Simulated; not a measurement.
# Cs₂NaLaCl₆ in the zone of its parent lattice

Cs₂NaLaCl₆ in the cubic space group Fm3̄m; a = 11.159 Å. The primitive cell is twice as large as that of a simpler lattice with five atoms a cell, if the elements that take turns on its sites are counted as one. The map shows how much of each wave vector k of the small cell the states hold. For this picture levels are drawn 120 meV wide (full width at half height); bright means much weight. Computed with LDA+U (a plane-wave cutoff of 420 eV and 4 × 4 × 4 k-points). Zero is the highest filled state on the path. Labels are those of the small cell's zone, taken as ideal.

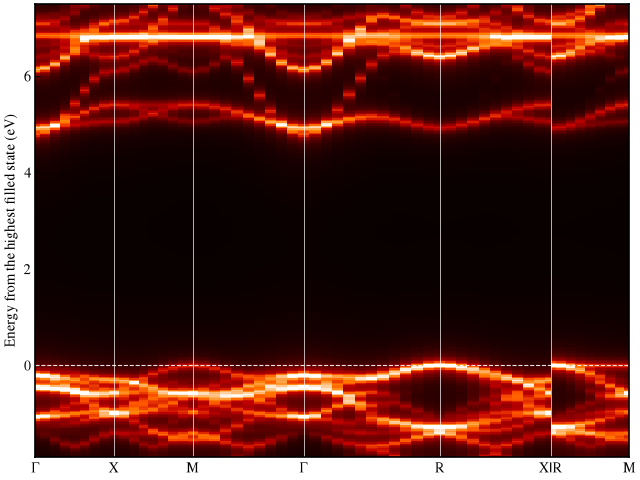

Between −1.9 eV and the highest filled state on the path, 70 % of the weight lies in levels that hold at least 0.8 of a state (levels at one energy counted together), and 12 % in levels under half. So the simple lattice's filled bands show through clearly. The gap on this path is 4.78 eV.

## Read from the plot

1. Why are some of the bands faint?

## Answers

1. The true cell is two times as large, so two wave vectors of the small cell fold onto one, and the order mixes their states. A state's shares over them add up to one. A state that is faint here has its weight at the others. Shares near one half mark states that the order mixes from the two.

Gaps from this functional are too small as a rule. Spin–orbit coupling is left out. Whether Cs₂NaLaCl₆ takes this structure at room conditions isn't tested here.

Run time: 26 s on 4 threads of AMD EPYC 9R14 (Zen 4), shared host (SCF, states at listed k-points, bands and DOS, LDA+U, Cs2NaLaCl6, 10 atoms, k-mesh 4×4×4, cutoff 420 eV, dense mesh 6×6×6).
